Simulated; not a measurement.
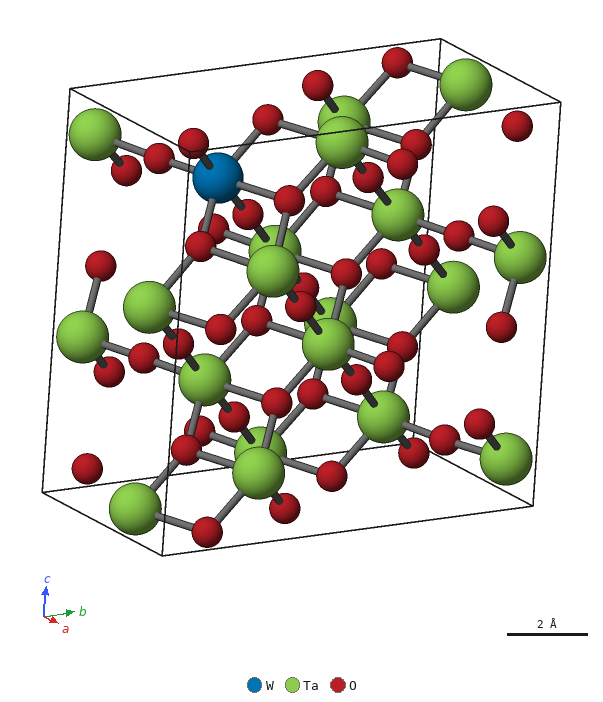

The structure (ball-and-stick view of the cell of the calculation, seen slightly off an axis). An atom can appear more than once, as a periodic image.

**Single-point calculation, with input and output: Ta$_{15}$WO$_{40}$ (charge +1) (part 1 of 2)**

Ta$_{15}$WO$_{40}$ (defect cell, 56 atoms in the cell, total charge +1), computed with DFT PBE, scalar-relativistic, plane waves, PAW, spin-polarised.

The structure derives from a Materials Project entry.

## What the program printed
```
Engine: dft, aarch64-unknown-linux-gnu
Pseudopotentials: kind: paw
Pseudopotential: W, paw, valence charge 14, recommended cutoff 420 eV (normal), W.paw
Pseudopotential: Ta, paw, valence charge 13, recommended cutoff 420 eV (normal), Ta.paw
Pseudopotential: O, paw, valence charge 6, recommended cutoff 420 eV (normal), O.paw
Functional definition: PBE
  parameter kappa = 0.804
  parameter beta = 0.06672455060314922
  exchange = pbe_x(kappa = kappa, mu = beta*pi^2/3)
  correlation = pbe_c(beta = beta)
Crystal: 56 atoms, lattice volume = 775.028 Å³
Basis set: ecut = 420 eV, 15167 PW (Γ), exchange–correlation on 108×128×150 points (8 copies of the dense FFT grid, shifted against one another)
Bands: 281, of which v1, the nominal top of the filled ones, is band 224 counted from 1 (223 counted from 0)
Symmetry: 1 space group operations
Space group: P1 (ITA 1), of the structure as read, at distance tolerance 9.2e-5 Å
Magnetic group: BNS 1.1 (UNI 1), of the structure as read, at distance tolerance 9.2e-5 Å
k-points: 2
Non-local potential: W, projectors of the file, l = 0: 3, l = 1: 2, l = 2: 2, l = 3: 1
Non-local potential: Ta, projectors of the file, l = 0: 3, l = 1: 2, l = 2: 2, l = 3: 1
Non-local potential: O, projectors of the file, l = 0: 2, l = 1: 2, l = 2: 1
PAW form: soft (Blöchl's): semilocal exchange-correlation on the pseudo side does not see the compensation charge
PAW one-centre angular grid: W, 590 points (default); XC on 64 Gauss nodes
PAW one-centre angular grid: Ta, 590 points (default); XC on 64 Gauss nodes
PAW one-centre angular grid: O, 110 points (default); XC on 64 Gauss nodes
Initial density: superposition of atomic densities (chi_scale 0.1, normalization cell, long waves kept (reshape's long-wave potential 0.45 eV rms))
Starting moments: Σ|m| = 1.2 μB on 6 of 56 sites
Initial wavefunctions: pseudopotential atomic-orbital guess
Functional: x = pbe(κ = 0.804, μ = 0.2195149727645171), c = pbe(β = 0.06672455060314922)
SCF iter   1: F=—  HF=-182136.802838 eV  |F-HF|=—  |Δ(HF+E_count)|=         —  Δρ=4.27e-2 (↑4.27e-2 ↓4.12e-2)  dr2=9.08e1  dr2_m=1.20e-1  M=0.127 μB ∫|m|=0.294 μB  β_m=0.30  ethr=3.10e-3  ⟨swp⟩=6.0  Hψ=4136  notcnv=0  defer=108
Mixer restart at iter 1: flushing history
preconditioner: auto → Resta (q_TF=auto, 2.490 Å⁻¹)  ε∞=5.1  [insulator: Δε(μ)=0.072 eV  Ē_g=11.755 eV  σ=0.050 eV  W_gap=0.68  n_scr=206 (ndim 8)  ℏωp=23.9 eV  f_vac=0.086  D(μ)=10.17/eV (n_scr^D=46)  ε∞_Penn≈5.1]
spin=Collinear: Resta preconditioning applied to the charge; magnetization (m = ρ↑ − ρ↓) channel mixes plain (no charge-response kernel on spin).
SCF iter   2: F=—  HF=-182127.059741 eV  |F-HF|=—  |Δ(HF+E_count)|=    9.74e0  Δρ=2.31e-2 (↑2.29e-2 ↓2.31e-2)  dr2=2.13e1  dr2_m=8.78e-2  M=0.000 μB ∫|m|=0.124 μB  β_m=0.42  ethr=3.10e-3  ⟨swp⟩=2.0  Hψ=1823  notcnv=0  defer=192
SCF iter   3: F=—  HF=-182129.703158 eV  |F-HF|=—  |Δ(HF+E_count)|=    2.64e0  Δρ=1.21e-2 (↑1.14e-2 ↓1.21e-2)  dr2=3.89e0  dr2_m=1.76e-2  M=0.000 μB ∫|m|=0.059 μB  β_m=0.64  ethr=3.10e-3  ⟨swp⟩=3.0  Hψ=1818  notcnv=0  defer=201
SCF iter   4: F=—  HF=-182131.766133 eV  |F-HF|=—  |Δ(HF+E_count)|=    2.06e0  Δρ=3.29e-3 (↑3.29e-3 ↓3.22e-3)  dr2=3.86e-1  dr2_m=9.50e-5  M=0.000 μB ∫|m|=0.010 μB  β_m=0.70  ethr=8.68e-4  ⟨swp⟩=3.0  Hψ=1812  notcnv=0  defer=201
SCF iter   5: F=—  HF=-182131.839750 eV  |F-HF|=—  |Δ(HF+E_count)|=   7.36e-2  Δρ=1.62e-3 (↑1.62e-3 ↓1.62e-3)  dr2=1.16e-1  dr2_m=2.64e-5  M=0.000 μB ∫|m|=0.005 μB  β_m=0.74  ethr=8.60e-5  ⟨swp⟩=3.2  Hψ=1899  notcnv=0  defer=202
SCF iter   6: F=—  HF=-182131.874742 eV  |F-HF|=—  |Δ(HF+E_count)|=   3.50e-2  Δρ=8.45e-4 (↑8.45e-4 ↓8.42e-4)  dr2=2.66e-2  dr2_m=6.07e-7  M=0.000 μB ∫|m|=0.001 μB  β_m=0.73  ethr=2.59e-5  ⟨swp⟩=2.0  Hψ=1680  notcnv=0  defer=202
SCF iter   7: F=—  HF=-182131.884013 eV  |F-HF|=—  |Δ(HF+E_count)|=   9.27e-3  Δρ=3.80e-4 (↑3.77e-4 ↓3.80e-4)  dr2=5.24e-3  dr2_m=1.07e-6  M=0.000 μB ∫|m|=0.001 μB  β_m=0.83  ethr=5.93e-6  ⟨swp⟩=2.0  Hψ=1734  notcnv=0  defer=202
SCF iter   8: F=—  HF=-182131.891544 eV  |F-HF|=—  |Δ(HF+E_count)|=   7.53e-3  Δρ=1.88e-4 (↑1.86e-4 ↓1.88e-4)  dr2=1.19e-3  dr2_m=1.74e-7  M=0.000 μB ∫|m|=0.000 μB  β_m=0.76  ethr=1.17e-6  ⟨swp⟩=2.0  Hψ=1694  notcnv=0  defer=202
SCF iter   9: F=—  HF=-182131.892097 eV  |F-HF|=—  |Δ(HF+E_count)|=   5.52e-4  Δρ=8.03e-5 (↑8.03e-5 ↓8.01e-5)  dr2=2.23e-4  dr2_m=1.28e-7  M=0.000 μB ∫|m|=0.000 μB  β_m=0.75  ethr=2.66e-7  ⟨swp⟩=2.0  Hψ=1734  notcnv=0  defer=202
SCF iter  10: F=—  HF=-182131.892254 eV  |F-HF|=—  |Δ(HF+E_count)|=   1.57e-4  Δρ=2.82e-5 (↑2.82e-5 ↓2.74e-5)  dr2=2.36e-5  dr2_m=9.70e-9  M=0.000 μB ∫|m|=0.000 μB  β_m=0.74  ethr=4.97e-8  ⟨swp⟩=2.0  Hψ=1676  notcnv=0  defer=202
SCF iter  11: F=—  HF=-182131.892358 eV  |F-HF|=—  |Δ(HF+E_count)|=   1.04e-4  Δρ=1.23e-5 (↑1.21e-5 ↓1.23e-5)  dr2=4.61e-6  dr2_m=2.90e-9  M=0.000 μB ∫|m|=0.000 μB  β_m=0.78  ethr=5.27e-9  ⟨swp⟩=2.0  Hψ=1746  notcnv=0  defer=202
SCF iter  12: F=—  HF=-182131.892364 eV  |F-HF|=—  |Δ(HF+E_count)|=   5.95e-6  Δρ=6.26e-6 (↑6.22e-6 ↓6.26e-6)  dr2=1.30e-6  dr2_m=2.44e-10  M=0.000 μB ∫|m|=0.000 μB  β_m=0.73  ethr=1.03e-9  ⟨swp⟩=2.0  Hψ=1764  notcnv=0  defer=202
SCF iter  13: F=—  HF=-182131.892365 eV  |F-HF|=—  |Δ(HF+E_count)|=   8.13e-7  Δρ=2.57e-6 (↑2.57e-6 ↓2.55e-6)  dr2=2.14e-7  dr2_m=6.44e-12  M=0.000 μB ∫|m|=0.000 μB  β_m=0.71  ethr=2.90e-10  ⟨swp⟩=2.0  Hψ=1730  notcnv=0  defer=202
SCF iter  14: F=-182131.892365 eV  HF=-182131.892365 eV  |F-HF|=8.47e-9  |Δ(HF+E_count)|=   1.21e-7  Δρ=9.96e-7 (↑9.96e-7 ↓9.89e-7)  dr2=3.09e-8  dr2_m=3.76e-12  M=0.000 μB ∫|m|=0.000 μB  ethr=2.23e-11  ⟨swp⟩=14.0  Hψ=6351  notcnv=0
SCF 1 converged in 14 iterations: F = -182131.892365 eV  dr2 = 3.09e-8
  greatest PAW one-centre occupation: 1.000 electrons in one spin orbital (limit 2), on the W atom at site 0 (counted from 0), in its partial waves of l = 0
```

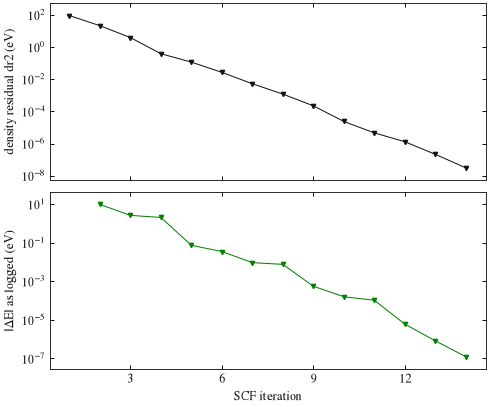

Convergence of the self-consistent field: density residual dr2 and size of the energy change against the SCF iteration. The residual falls at every step.

```
WARN: the starting moments were not kept: the SCF closed with an absolute magnetisation of 2.2e-6 μB, where they sum to 1.2 μB in size (6 sites). That is at most 0.1 of that sum. Measured as dr2_m measures the in/out step, that magnetisation stands 3.7e-13 eV from none, at or under the dr2_threshold of 1.0e-7 eV: it is no larger than a step whose dr2_m would equal this threshold. The system may hold no moment; this SCF shows only that its start led to no more than that. To try another start: raise the starting moments (crystal.atoms[].spin, magnetization.per_species, magnetization.initial_magnetization, or on a non-collinear deck that types none of these the spinor_matrix: blocks that start its atoms; where the total moment is fixed, keep their sum and leave initial_magnetization as it is; typed ones take the place of any that the run laid by itself, positive ones on a crystal's lanthanoids without a Hubbard term where scf.initial_density.shell_occupations: [] is typed) or, if the notice of its spin-set hold's release reads "site moments contracting" or "site moments show no strong build", lengthen the hold (scf.mixing.spin_hold: { on: { confirm: 4 } }). Each may lead to a state that holds a moment. A second SCF, from the converged charge density, with the starting moments and any scf.initial_density.shell_occupations laid on it anew, would have followed, and was not run: the deck does not ask for one (magnetization.retry_lost_moments is false, the default). To let it run, set magnetization.retry_lost_moments: true and run the deck again, where that key's refused combinations let it; where memory then withholds it, that run's warning says so.
SCF converged after 14 iterations
Magnetization: 0.0000 μB (224.0000 up, 224.0000 down)
Absolute magnetization: 0.0000 μB (∫|ρ↑−ρ↓|, with the PAW one-centre terms)
Spin contamination: 0.0000 ħ² per cell (⟨S²⟩ above its minimum at these occupations)
Per-site moments (μB) at R_I (Å): [(-6.708986137241799e-8, 0.7500720197181514), (7.27489324116039e-9, 0.788633562335039), (-1.221590539218053e-8, 0.7844359834933373), (-7.3983407300692566e-9, 0.7869602872719419), (8.509829462885083e-9, 0.7839779841330581), (6.0165539842611e-9, 0.786689697738274), (-1.1081354414084246e-8, 0.7804368160330508), (-9.01924825438366e-9, 0.7868857402482652), (4.545902461984506e-9, 0.7919614722650757), (-2.660635887307344e-9, 0.7805191899732892), (4.747407811543961e-9, 0.7858862454989706), (1.1405324430898206e-9, 0.7828071587131517), (4.868982783736605e-9, 0.7863014324772271), (-5.996570331287836e-10, 0.78412151742492), (9.750297587692274e-9, 0.7918408651847639), (2.974472944034341e-9, 0.7835725008467934), (1.3054873861346434e-7, 0.7767412360816), (-1.080160518888247e-8, 0.7950096985481694), (-4.021631131003771e-8, 0.7892588162998753), (-1.1168513400515796e-8, 0.7953443232284538), (-3.97832722098177e-8, 0.7919287827169592), (-8.87122681639339e-9, 0.7960156950476875), (1.274916247545104e-7, 0.7802558795833027), (-9.456352417123082e-9, 0.7963323477228046), (-4.900141354454438e-8, 0.7927554150828705), (3.9030877560642126e-9, 0.7964499763408587), (-8.601968848516917e-9, 0.7930033519417099), (2.8792741389336707e-9, 0.7969718461547909), (-5.3353488842405374e-9, 0.7936010389692587), (-1.180895589672237e-10, 0.7969617029657854), (-3.080315632685077e-8, 0.7919614722650757), (1.1406907147932924e-9, 0.7958238622829421), (1.0560275248194746e-7, 0.8015644789922575), (-9.99656237802444e-9, 0.8297850733386193), (-9.317819211881632e-10, 0.8150616787583481), (1.1565676589235774e-7, 0.8039075849819222), (-1.1092602174202276e-8, 0.8195004397098897), (-5.033221533753328e-9, 0.8184556080183675), (-1.1477616289582114e-8, 0.8143483949245361), (-5.156521890092909e-9, 0.8222622218020478), (-6.4568104282277025e-9, 0.8141189112701152), (-1.503368142889593e-8, 0.8192589948639176), (-5.965653089999084e-10, 0.8153869011886096), (-5.4518897552346125e-9, 0.818131647927386), (-2.0784791847946074e-9, 0.8145140581961939), (-7.642572125032151e-10, 0.8193242433343138), (-4.7858570068561996e-9, 0.8205848165873524), (-8.079372356869758e-9, 0.8184203917874713), (1.5087715910817958e-7, 0.7500720197181514), (-3.474205320985245e-9, 0.7805191899732892), (-1.998729645460466e-8, 0.7844359834933373), (2.0291317919991106e-9, 0.7828071587131517), (-1.0696314196589223e-8, 0.7839779841330581), (5.615332969751201e-9, 0.78412151742492), (-2.4064098650970328e-8, 0.7804368160330508), (-2.1662629795178955e-9, 0.7835725008467934)]
Free energy (F): -182131.892365 eV
Harris-Foulkes:  -182131.892365 eV  (|F-HF|=8.47e-9)
Internal energy: -182131.892365 eV  (E = F + TS)
E sigma→0 (E₀):  -182131.892365 eV
Fermi energy:    8.064794 eV
--- Per-component energies (eV) ---
  E_band       = -4439.354793
  E_kinetic    = 12874.047408
  E_local      = -35588.203299  (includes V_loc(G=0)·N_el)
  E_nonlocal   = 2129.331618
  E_hartree    = 13207.787737
  E_xc         = -6459.811039
  E_vxc        = -7016.492444  (∫ρ·V_xc dr)
  E_paw        = -140840.463872  (= ΣΔE_a)
  E_vpaw       = -3253.724566  (= ΣTr[D̂ρ^β])
  E_aug_tail   = 0.099397  (compensation charges beyond the density's cutoff)
  E_ewald      = -27454.680317
  E_smearing   = -0.000000  (= −TS)
  E_closure    = -0.000000  (closes the sum)
  E_deformation_potential = 15.274918  (in the stress; not in F)
  Σ components = -182131.892365   (vs F -182131.892365, Δ=0.00e0)
--- Forces (eV/Å), atoms counted from 1 ---
  atom   1  W     -0.10707526     0.02116223    -0.03249434
  atom   2  Ta     0.01935621     0.01099279    -0.24107515
  atom   3  Ta    -0.05157629     0.64116155    -0.15884338
  atom   4  Ta     0.31884968     0.01307509    -0.27484488
  atom   5  Ta    -0.06425876     0.00456803    -0.19849326
  atom   6  Ta    -0.01977209    -0.00338272    -0.25344624
  atom   7  Ta    -0.10063381    -0.60469780    -0.19098443
  atom   8  Ta    -0.31424618    -0.00397484    -0.27466991
  atom   9  Ta     0.05891735    -0.04426096    -0.00045401
  atom  10  Ta     0.00193179     0.00088483     0.29716249
  atom  11  Ta     0.10144757     0.04480851     0.23111246
  atom  12  Ta     0.05892938     0.02206219     0.19892993
  atom  13  Ta     0.03969467     0.03394106     0.20571950
  atom  14  Ta     0.07597999    -0.00735147     0.17468717
  atom  15  Ta     0.00292697    -0.05784740     0.09034071
  atom  16  Ta     0.00766652    -0.03146990     0.19569655
  atom  17  O      0.05309450    -0.74775702    -0.00599506
  atom  18  O     -0.04156732     0.05275072     0.02090679
  atom  19  O      0.03782529    -0.19722449     0.01159777
  atom  20  O     -0.02792821    -0.05945141     0.01622781
  atom  21  O      0.04671335     0.18941820     0.01465344
  atom  22  O      0.02797275     0.05251387     0.01489516
  atom  23  O      0.06161859     0.70970438    -0.00749417
  atom  24  O      0.01574086    -0.05337566     0.01854650
  atom  25  O     -0.03135979    -0.02395573     0.00747412
  atom  26  O     -0.02878920    -0.02605074    -0.05340968
  atom  27  O     -0.02846627    -0.05132757    -0.02709363
  atom  28  O     -0.03535081    -0.00204923    -0.03306014
  atom  29  O     -0.02268399     0.02960774    -0.01168119
  atom  30  O     -0.03239913     0.01123481    -0.03251521
  atom  31  O     -0.02893187     0.05269054     0.02299676
  atom  32  O     -0.02367763     0.01653935    -0.05182509
  atom  33  O      0.43158337    -0.00390799    -0.08955177
  atom  34  O     -0.09440026     0.04877438    -0.03779050
  atom  35  O      0.13310512    -0.04580049    -0.05434941
  atom  36  O     -0.42401530     0.00068675    -0.11102248
  atom  37  O      0.00594483    -0.00021410    -0.04207047
  atom  38  O     -0.11196729    -0.05187844    -0.05998427
  atom  39  O      0.16220974     0.04783738    -0.05636925
  atom  40  O      0.03319601     0.00062723    -0.03438739
  atom  41  O     -0.05067319    -0.00146552    -0.06402728
  atom  42  O     -0.00085177     0.00224287    -0.17279530
  atom  43  O     -0.09402258    -0.00123553    -0.09007090
  atom  44  O     -0.01404601    -0.01093280    -0.11132573
  atom  45  O     -0.02155487     0.00218926    -0.08416210
  atom  46  O      0.00420370     0.00270134    -0.07177439
  atom  47  O      0.01908597     0.00291392    -0.08708337
  atom  48  O      0.02641828     0.01755179    -0.09068064
  atom  49  O      0.01255889    -0.00132659     0.39383816
  atom  50  O      0.00109336    -0.00434325     0.12047293
  atom  51  O      0.00263185    -0.02837171     0.20811130
  atom  52  O     -0.01004456     0.00039451     0.15726019
  atom  53  O     -0.00367053    -0.00261262     0.14782956
  atom  54  O      0.00228404     0.00036092     0.15318441
  atom  55  O      0.00008767     0.03064184     0.25052067
  atom  56  O      0.02088283     0.00221812     0.15369331
  max |Σ_I F_I| component: 3.27e-5 eV/Å
--- Band table (eV) ---
  k-point 0 ↑: bands = ["-68.1292", "-60.8274", "-60.8228", "-60.8220", "-60.7391", "-60.7383", "-60.7317", "-60.7107", "-60.7093", "-60.7071", ... 71 levels left out ..., "-9.9778", "-9.9494", "-9.9026", "-9.8933", "-9.8792", "-9.8488", "-9.7982", "-9.7919", "-9.7842", "-9.6488", "-9.6392", "-9.5616", "-9.5154", "-9.2640", "-9.2548", "-9.2209", "-9.2141", "-9.1480", "-9.1401", "-8.7430", "-8.4617", "-8.4008", "-8.3358", "0.7198", "0.8056", "0.9021", "1.0060", "1.0408", "1.1154",
      "1.1589", "1.1831", "1.2873", "1.3642", "1.3685", "1.4451", "1.4840", "1.4933", "1.5560", "1.7750", "1.8789", "1.9769", "1.9985", "2.0243", "2.0559", "2.0594", "2.0771", "2.1217", "2.1662", "2.4673", "2.5430", "2.5909", "2.6578", "2.7280", "2.8027", "2.8505", "2.9066", "2.9561", "3.0044", "3.1179", "3.1317", "3.1626", "3.2013", "3.2899", "3.3519", "3.3626", "3.3963", "3.4073", "3.4314", "3.4418",
      "3.4868", "3.5063", "3.5303", "3.5661", "3.6006", "3.6160", "3.6522", "3.6772", "3.7070", "3.7873", "3.8291", "3.8420", "3.8477", "3.8913", "3.9440", "3.9968", "4.0309", "4.1158", "4.1463", "4.2138", "4.2219", "4.2959", "4.3554", "4.3906", "4.4013", "4.4332", "4.5801", "4.6123", "4.6225", "4.6375", "4.7038", "4.8308", "4.8912", "4.9654", "5.0242", "5.0428", "5.0638", "5.1255", "5.1522", "5.2356",
      "5.2561", "5.2778", "5.3058", "5.3893", "5.4404", "5.4562", "5.5445", "5.6262", "5.7093", "5.7483", "5.9776", "6.0014", "6.0978", "6.1292", "6.1521", "6.1556", "6.2262", "6.2634", "6.2706", "6.3531", "6.3752", "6.3776", "6.3968", "6.4110", "6.4419", "6.4686", "6.4880", "6.5145", "6.5189", "6.5879", "6.5963", "6.7817", "6.9271", "7.0614", "9.0682", "9.3983", "9.4834", "9.6790", "9.8833", "10.2163",
      "10.2277", "10.3434", "10.3800", "10.4010", "10.5885", "10.7464", "11.0358", "11.0979", "11.1205", "11.2345", "11.2786", "11.3206", "11.4117", "11.4269", "11.5452", "11.5749", "11.6656", "11.6738", "11.7256", "11.7658", "11.7806", "11.8510", "11.9162", "11.9576", "11.9853", "12.0216", "12.0415", "12.0867", "12.2414", "12.4051", "12.4237", "12.4892", "12.5066", "12.5562", "12.5737", "12.7006", "12.7583", "12.7777", "12.9779", "12.9809",
      "13.1757", "13.5004", "13.5284", "13.6077", "13.6780", "13.7953", "13.9002", "13.9284", "14.0517", "14.2937", "14.3041"]
```

The run behind this (56 atoms in its input) took 2.8 min (wall time) on 8 threads of Arm Neoverse N1, with a peak memory of 3.5 GiB. Command: `dft run input.yaml --threads 8 --pin off --max-ram 16384MiB --backend cpu --events-out ev --progress --plain --runs-dir out`. The host was shared, and the program was a development build.
